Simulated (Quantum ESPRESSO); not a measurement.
# NaNiO2: which magnetic order is lowest, part 2 of 2

Aim: find out which collinear order of NaNiO2 costs least.

Quantum ESPRESSO 7.5; PBEsol; plane waves with GBRV 1.5 PBEsol potentials, no spin-orbit coupling.

So far, absolute magnetization (μB): step 2 (run 1, typed as ferro +) 1.03.

## Step 4: Start 3: antiferro q=(0,1/2,1/2) +−

The cell is doubled to 8 atoms to hold this order.

Contents of pw.in:

```
&CONTROL
  calculation = 'scf'
  prefix = 'pwscf'
  outdir = './tmp'
  pseudo_dir = './pseudo'
  disk_io = 'nowf'
/
&SYSTEM
  ibrav = 0
  nat = 8
  ntyp = 4
  ecutwfc = 40
  ecutrho = 280
  nbnd = 51
  occupations = 'smearing'
  smearing = 'fd'
  degauss = 0.00367493
  nspin = 2
  starting_magnetization(1) = 0
  starting_magnetization(2) = 0.1111
  starting_magnetization(3) = -0.1111
  starting_magnetization(4) = 0
/
&ELECTRONS
  conv_thr = 1.6d-08
  electron_maxstep = 150
  mixing_beta = 0.3
/
ATOMIC_SPECIES
Na     22.9898 na_pbesol_v1.5.uspp.F.UPF
Ni1    58.6934 ni_pbesol_v1.4.uspp.F.UPF
Ni2    58.6934 ni_pbesol_v1.4.uspp.F.UPF
O      15.9990 o_pbesol_v1.2.uspp.F.UPF
CELL_PARAMETERS angstrom
   2.6650000000   -1.4300000000    0.0000000000
   5.3300000000    2.8600000000    0.0000000000
   0.7073407388    1.4300000000    5.2359975379
ATOMIC_POSITIONS crystal
Na      0.5000000000    0.0000000000    0.5000000000
Na      0.5000000000    0.5000000000    0.5000000000
Ni1     0.0000000000    0.0000000000    0.0000000000
Ni2     0.0000000000    0.5000000000    0.0000000000
O       0.2780000000    0.7415000000    0.7950000000
O       0.2780000000    0.2415000000    0.7950000000
O       0.7220000000    0.2585000000    0.2050000000
O       0.7220000000    0.7585000000    0.2050000000
K_POINTS automatic
8 4 4 0 0 0
```

The run is started by

```bash
$ OMP_NUM_THREADS=1 mpirun -n 4 pw.x -nk 4 -in pw.in > pw.out
```

What it wrote:

```text
     [... lines left out ...]
Program PWSCF v.7.5 starts
     [... lines left out ...]
     number of atoms/cell      =            8
     [... lines left out ...]
     number of electrons       =        78.00
     number of Kohn-Sham states=           51
     kinetic-energy cutoff     =      40.0000  Ry
     charge density cutoff     =     280.0000  Ry
     scf convergence threshold =      1.6E-08
     [... lines left out ...]
      2 Sym. Ops., with inversion, found
     [... lines left out ...]
     number of k points=    68  Fermi-Dirac smearing, width (Ry)=  0.0037
     [... lines left out ...]
     iteration # 16     ecut=    40.00 Ry     beta= 0.30
     [... lines left out ...]
     Magnetic moment per site  (integrated on atomic sphere of radius R)
     atom   1 (R=0.312)  charge=  7.9734  magn= -0.0044
     atom   2 (R=0.312)  charge=  7.9734  magn=  0.0044
     atom   3 (R=0.266)  charge= 15.2869  magn=  0.7059
     atom   4 (R=0.266)  charge= 15.2869  magn= -0.7058
     atom   5 (R=0.266)  charge=  5.2897  magn= -0.1140
     atom   6 (R=0.266)  charge=  5.2897  magn=  0.1140
     atom   7 (R=0.266)  charge=  5.2897  magn= -0.1140
     atom   8 (R=0.266)  charge=  5.2897  magn=  0.1140
     [... lines left out ...]
     the Fermi energy is     9.3623 ev
!    total energy              =   -1005.48312248 Ry
     estimated scf accuracy    <          4.9E-09 Ry
     smearing contrib. (-TS)   =      -0.00128076 Ry
     [... lines left out ...]
     total magnetization       =     0.00 Bohr mag/cell
     absolute magnetization    =     2.03 Bohr mag/cell
     convergence has been achieved in  16 iterations
```

Elapsed: 62 s, on 4 MPI ranks of AMD EPYC 9R14 (Zen 4), shared host; peak memory 0.73 GiB; 4.1 min of CPU time.

Spin moment in the atom's sphere by atom:

| atom | spin moment in the atom's sphere (μB) |
| --- | --- |
| Na1 | -0.004 |
| Na2 | 0.004 |
| Ni3 | 0.706 |
| Ni4 | -0.706 |
| O5 | -0.114 |
| O6 | 0.114 |
| O7 | -0.114 |
| O8 | 0.114 |

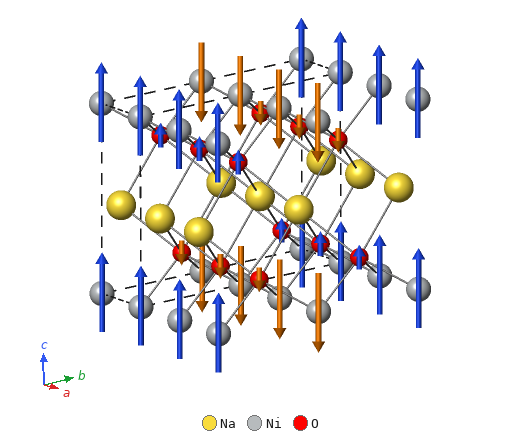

Spin moment in the atom's sphere as arrows, the longest 0.706 μB. Up and down stand for the sign. Arrows give size and sign along the axis of quantisation, drawn up and down the page. Each arrow also spans its atom, so small moments look longer than they are. The two directions have two colours. Bonds to atoms that aren't drawn are left out. 3×1×1 cells are drawn. Some periodic images of atoms are drawn too.

Numbers from this step:

* smearing term TS: 0.01743 eV
* magnetization: 0 μB
* absolute magnetization: 2.031 μB
* final state: antiferromagnetic

## Step 5: Run 4 (no spin polarisation)

Contents of pw.in:

```
&CONTROL
  calculation = 'scf'
  prefix = 'pwscf'
  outdir = './tmp'
  pseudo_dir = './pseudo'
  disk_io = 'nowf'
/
&SYSTEM
  ibrav = 0
  nat = 4
  ntyp = 3
  ecutwfc = 40
  ecutrho = 280
  nbnd = 28
  occupations = 'smearing'
  smearing = 'fd'
  degauss = 0.00367493
/
&ELECTRONS
  conv_thr = 8d-09
  electron_maxstep = 150
  mixing_beta = 0.3
/
ATOMIC_SPECIES
Na     22.9898 na_pbesol_v1.5.uspp.F.UPF
Ni     58.6934 ni_pbesol_v1.4.uspp.F.UPF
O      15.9990 o_pbesol_v1.2.uspp.F.UPF
CELL_PARAMETERS angstrom
   2.6650000000   -1.4300000000    0.0000000000
   2.6650000000    1.4300000000    0.0000000000
  -1.9576592612    0.0000000000    5.2359975379
ATOMIC_POSITIONS crystal
Na      0.5000000000    0.5000000000    0.5000000000
Ni      0.0000000000    0.0000000000    0.0000000000
O       0.2780000000    0.2780000000    0.7950000000
O       0.7220000000    0.7220000000    0.2050000000
K_POINTS automatic
8 8 4 0 0 0
```

What it wrote:

```text
     [... lines left out ...]
Program PWSCF v.7.5 starts
     [... lines left out ...]
     number of atoms/cell      =            4
     [... lines left out ...]
     number of electrons       =        39.00
     number of Kohn-Sham states=           28
     kinetic-energy cutoff     =      40.0000  Ry
     charge density cutoff     =     280.0000  Ry
     scf convergence threshold =      8.0E-09
     [... lines left out ...]
      4 Sym. Ops., with inversion, found
     [... lines left out ...]
     number of k points=    78  Fermi-Dirac smearing, width (Ry)=  0.0037
     [... lines left out ...]
     iteration # 13     ecut=    40.00 Ry     beta= 0.30
     [... lines left out ...]
     the Fermi energy is     9.5294 ev
!    total energy              =    -502.73286060 Ry
     estimated scf accuracy    <          3.1E-10 Ry
     smearing contrib. (-TS)   =      -0.00290754 Ry
     [... lines left out ...]
     convergence has been achieved in  13 iterations
```

Run time: 9.1 s. Hardware: 4 MPI ranks; peak memory 0.36 GiB.

This step gave:

```yaml
smearing_term_ts: 0.03956 eV
final_state: non-magnetic (no spin polarisation)
```

## Step 6: The states side by side

An order is kept where moments of 0.15 μB or more survive with the typed signs; meshes match where a doubled cell samples the same k points as the first cell.

Orders:

| start | final state | typed order kept | energy over the lowest (meV a seeded atom) | largest site moment (μB) | net moment (μB a cell of the first run) | mesh matched | CPU time (s) |
| --- | --- | --- | --- | --- | --- | --- | --- |
| ferro + | ferromagnetic | yes | 0 | 0.7117 | 0.9995 | yes | 69.02 |
| antiferro q=(1/2,1/2,0) +- | antiferromagnetic | yes | 20.67 | 0.7234 | 0 | yes | 244.6 |
| antiferro q=(0,1/2,1/2) +- | antiferromagnetic | yes | 13.58 | 0.7059 | 0 | no | 246.7 |
| no spin polarisation | non-magnetic | - | 132 | 0 | 0 | yes | 35.41 |

## Step 7: The lowest state again, with its states saved

pw.in, as its differences from that of step 5:

```diff
@@ -5,3 +5,3 @@
   pseudo_dir = './pseudo'
-  disk_io = 'nowf'
+  disk_io = 'low'
 /
@@ -9,2 +9,3 @@
   ibrav = 0
+  celldm(1) = 8
   nat = 4
@@ -13,3 +14,3 @@
   ecutrho = 280
-  nbnd = 28
+  nbnd = 33
   occupations = 'smearing'
@@ -17,2 +18,6 @@
   degauss = 0.00367493
+  nspin = 2
+  starting_magnetization(1) = 0
+  starting_magnetization(2) = 0.1111
+  starting_magnetization(3) = 0
 /
@@ -27,6 +32,6 @@
 O      15.9990 o_pbesol_v1.2.uspp.F.UPF
-CELL_PARAMETERS angstrom
-   2.6650000000   -1.4300000000    0.0000000000
-   2.6650000000    1.4300000000    0.0000000000
-  -1.9576592612    0.0000000000    5.2359975379
+CELL_PARAMETERS alat
+   0.6295150152660   -0.3377885447769    0.0000000000000
+   0.6295150152660    0.3377885447769    0.0000000000000
+  -0.4624299811257    0.0000000000000    1.2368251669807
 ATOMIC_POSITIONS crystal
```

What it wrote:

```text
     [... lines left out ...]
Program PWSCF v.7.5 starts
     [... lines left out ...]
     number of atoms/cell      =            4
     [... lines left out ...]
     number of electrons       =        39.00
     number of Kohn-Sham states=           33
     kinetic-energy cutoff     =      40.0000  Ry
     charge density cutoff     =     280.0000  Ry
     scf convergence threshold =      8.0E-09
     [... lines left out ...]
      4 Sym. Ops., with inversion, found
     [... lines left out ...]
     number of k points=    78  Fermi-Dirac smearing, width (Ry)=  0.0037
     [... lines left out ...]
     iteration # 14     ecut=    40.00 Ry     beta= 0.30
     [... lines left out ...]
     Magnetic moment per site  (integrated on atomic sphere of radius R)
     atom   1 (R=0.223)  charge=  7.9735  magn=  0.0043
     atom   2 (R=0.190)  charge= 15.2885  magn=  0.7117
     atom   3 (R=0.190)  charge=  5.2896  magn=  0.1209
     atom   4 (R=0.190)  charge=  5.2896  magn=  0.1209
     [... lines left out ...]
     the Fermi energy is     9.3289 ev
!    total energy              =    -502.74255905 Ry
     estimated scf accuracy    <          3.2E-09 Ry
     smearing contrib. (-TS)   =      -0.00054549 Ry
     [... lines left out ...]
     total magnetization       =     1.00 Bohr mag/cell
     absolute magnetization    =     1.03 Bohr mag/cell
     convergence has been achieved in  14 iterations
```

It took 19 s on 4 MPI ranks; peak memory 0.43 GiB; 75 s of CPU time.

Numbers from this step:

| Item | Value |
| --- | --- |
| smearing term TS | 0.007422 eV |
| magnetization | 0.999 μB |
| absolute magnetization | 1.034 μB |
| final state | ferromagnetic |
| largest moment | 0.7117 μB |

## Step 8: Projections on atomic orbitals

projwfc.x projects the saved states on orthogonalised atomic orbitals of the pseudopotential files.

What it wrote:

```text
[banner, memory and clock lines left out]
Program PROJWFC v.7.5 starts

     [... lines left out ...]
     IMPORTANT: XC functional enforced from input :
     Exchange-correlation= PBESOL
                           (   1   4  10   8   0   0   0)
     Any further DFT definition will be discarded
     Please, verify this is what you really want

     G-vector sticks info

     Check: negative core charge=   -0.000009

     Gaussian broadening (read from input): ngauss,degauss=   0    0.010000

     Calling projwave ....

  Problem Sizes
  natomwfc =           26
  nbnd     =           33
  nkstot   =          156
  npwx     =         1162
  nkb      =           57

     Atomic states used for projection
     (read from pseudopotential files):

     state #   1: atom   1 (Na ), wfc  1 (l=0 m= 1)
     state #   2: atom   1 (Na ), wfc  2 (l=1 m= 1)
     state #   3: atom   1 (Na ), wfc  2 (l=1 m= 2)
     state #   4: atom   1 (Na ), wfc  2 (l=1 m= 3)
     state #   5: atom   1 (Na ), wfc  3 (l=0 m= 1)
     state #   6: atom   2 (Ni ), wfc  1 (l=0 m= 1)
     state #   7: atom   2 (Ni ), wfc  2 (l=1 m= 1)
     state #   8: atom   2 (Ni ), wfc  2 (l=1 m= 2)
     state #   9: atom   2 (Ni ), wfc  2 (l=1 m= 3)
     state #  10: atom   2 (Ni ), wfc  3 (l=2 m= 1)
     state #  11: atom   2 (Ni ), wfc  3 (l=2 m= 2)
     state #  12: atom   2 (Ni ), wfc  3 (l=2 m= 3)
     state #  13: atom   2 (Ni ), wfc  3 (l=2 m= 4)
     state #  14: atom   2 (Ni ), wfc  3 (l=2 m= 5)
     state #  15: atom   2 (Ni ), wfc  4 (l=0 m= 1)
     state #  16: atom   2 (Ni ), wfc  5 (l=1 m= 1)
     state #  17: atom   2 (Ni ), wfc  5 (l=1 m= 2)
     state #  18: atom   2 (Ni ), wfc  5 (l=1 m= 3)
     state #  19: atom   3 (O  ), wfc  1 (l=0 m= 1)
     state #  20: atom   3 (O  ), wfc  2 (l=1 m= 1)
     state #  21: atom   3 (O  ), wfc  2 (l=1 m= 2)
     state #  22: atom   3 (O  ), wfc  2 (l=1 m= 3)
     state #  23: atom   4 (O  ), wfc  1 (l=0 m= 1)
     state #  24: atom   4 (O  ), wfc  2 (l=1 m= 1)
     state #  25: atom   4 (O  ), wfc  2 (l=1 m= 2)
     state #  26: atom   4 (O  ), wfc  2 (l=1 m= 3)

 [... projections of the bands left out ...]

Lowdin Charges:

     Atom #   1: total charge =   8.2420, s =  2.2499, p =  5.9921, d =  0.0000,
                 spin up      =   4.1239, s =  1.1277,
                 spin up      =   4.1239, p =  2.9962, pz=  0.9987, px=  0.9989, py=  0.9986,
                 spin up      =   4.1239, d =  0.0000, dz2=  0.0000, dxz=  0.0000, dyz=  0.0000, dx2-y2=  0.0000, dxy=  0.0000,
                 spin down    =   4.1180, s =  1.1222,
                 spin down    =   4.1180, p =  2.9958, pz=  0.9986, px=  0.9987, py=  0.9986,
                 spin down    =   4.1180, d =  0.0000, dz2=  0.0000, dxz=  0.0000, dyz=  0.0000, dx2-y2=  0.0000, dxy=  0.0000,
                 polarization =   0.0059, s =  0.0055, p =  0.0004, d =  0.0000,
     Atom #   2: total charge =  17.7817, s =  2.4449, p =  7.0848, d =  8.2520,
                 spin up      =   9.2442, s =  1.2228,
                 spin up      =   9.2442, p =  3.5407, pz=  1.1900, px=  1.1674, py=  1.1832,
                 spin up      =   9.2442, d =  4.4807, dz2=  0.9908, dxz=  0.9714, dyz=  0.6821, dx2-y2=  0.9774, dxy=  0.8590,
                 spin down    =   8.5375, s =  1.2221,
                 spin down    =   8.5375, p =  3.5441, pz=  1.1882, px=  1.1720, py=  1.1839,
                 spin down    =   8.5375, d =  3.7713, dz2=  0.9748, dxz=  0.6147, dyz=  0.6350, dx2-y2=  0.7586, dxy=  0.7881,
                 polarization =   0.7067, s =  0.0006, p = -0.0034, d =  0.7095,
     Atom #   3: total charge =   6.4471, s =  1.7011, p =  4.7460, d =  0.0000,
                 spin up      =   3.2964, s =  0.8560,
                 spin up      =   3.2964, p =  2.4404, pz=  0.8517, px=  0.8241, py=  0.7645,
                 spin up      =   3.2964, d =  0.0000, dz2=  0.0000, dxz=  0.0000, dyz=  0.0000, dx2-y2=  0.0000, dxy=  0.0000,
                 spin down    =   3.1507, s =  0.8451,
                 spin down    =   3.1507, p =  2.3056, pz=  0.7976, px=  0.7592, py=  0.7488,
                 spin down    =   3.1507, d =  0.0000, dz2=  0.0000, dxz=  0.0000, dyz=  0.0000, dx2-y2=  0.0000, dxy=  0.0000,
                 polarization =   0.1457, s =  0.0109, p =  0.1348, d =  0.0000,
     Atom #   4: total charge =   6.4471, s =  1.7011, p =  4.7460, d =  0.0000,
                 spin up      =   3.2964, s =  0.8560,
                 spin up      =   3.2964, p =  2.4404, pz=  0.8517, px=  0.8241, py=  0.7645,
                 spin up      =   3.2964, d =  0.0000, dz2=  0.0000, dxz=  0.0000, dyz=  0.0000, dx2-y2=  0.0000, dxy=  0.0000,
                 spin down    =   3.1507, s =  0.8451,
                 spin down    =   3.1507, p =  2.3056, pz=  0.7976, px=  0.7592, py=  0.7488,
                 spin down    =   3.1507, d =  0.0000, dz2=  0.0000, dxz=  0.0000, dyz=  0.0000, dx2-y2=  0.0000, dxy=  0.0000,
                 polarization =   0.1457, s =  0.0109, p =  0.1348, d =  0.0000,
     Spilling Parameter:   0.0021
```

The job ended after 2.1 s (4 MPI ranks; peak memory 0.27 GiB).

| atom | moment in the sphere (μB) | Löwdin moment (μB) | Löwdin charge (e) |
| --- | --- | --- | --- |
| Na1 | 0.004 | 0.006 | 8.242 |
| Ni2 | 0.712 | 0.707 | 17.782 |
| O3 | 0.121 | 0.146 | 6.447 |
| O4 | 0.121 | 0.146 | 6.447 |

## Step 9: Outcome

```
lowest state found      : ferromagnetic (from ferro +)
largest site moment     : 0.712 μB
next state with moments : antiferromagnetic, 13.6 meV a seeded atom higher
state without moments   : 132 meV a seeded atom higher
```

Forming the moments gains more than four times the spread of the orders, as local moments do. The k meshes of the cells are not all equivalent, which blurs small differences. The largest moment reads 0.71 μB in the sphere and 0.71 μB by Löwdin projection; a site moment hangs on how space is shared out. Only these 4 starts were compared; other wavevectors, canted and longer-period orders were not. A computed site moment is spin alone and hangs on the region that is counted: the program's spheres do not touch and miss the tail of the moment. Measured moments hold any orbital part as well, and belong to the order of the sample, which need not be the order of this run. No Hubbard term acts here. In such compounds local and semilocal functionals without one often delocalise the d electrons, and can shrink or lose moments and miss the size, sign and order of the couplings.

Comparison with the measured values:

| quantity | measured | in the sphere | Löwdin |
| --- | --- | --- | --- |
| moment (Ni) (μB) | 1 | 0.71 (-28.8 %) | 0.71 (-29.3 %) |

Measured values from arxiv:cond-mat/0409727 (2004).

How well it matches: For the moment, of the levels listed nearest comes in the sphere (-28.8 %) and farthest Löwdin (-29.3 %). No cell relaxation is part of this session.

[Logs and program files are shortened in this print: banners, set-up blocks, solver, clock and traceback lines can be left out without a mark of their own.]

[Logs are printed without paths, hosts, clocks, repeated set-up lines and the standing remarks that a program may print on its own settings, such as how far it seeks lower states.]

[Hosts, paths, dates, database ids (printed as entryN), source tags and the programs' standing remarks are cut or masked in the printed files.]

[Where a cell is said to come from a database of computed structures, the database is the Materials Project.]
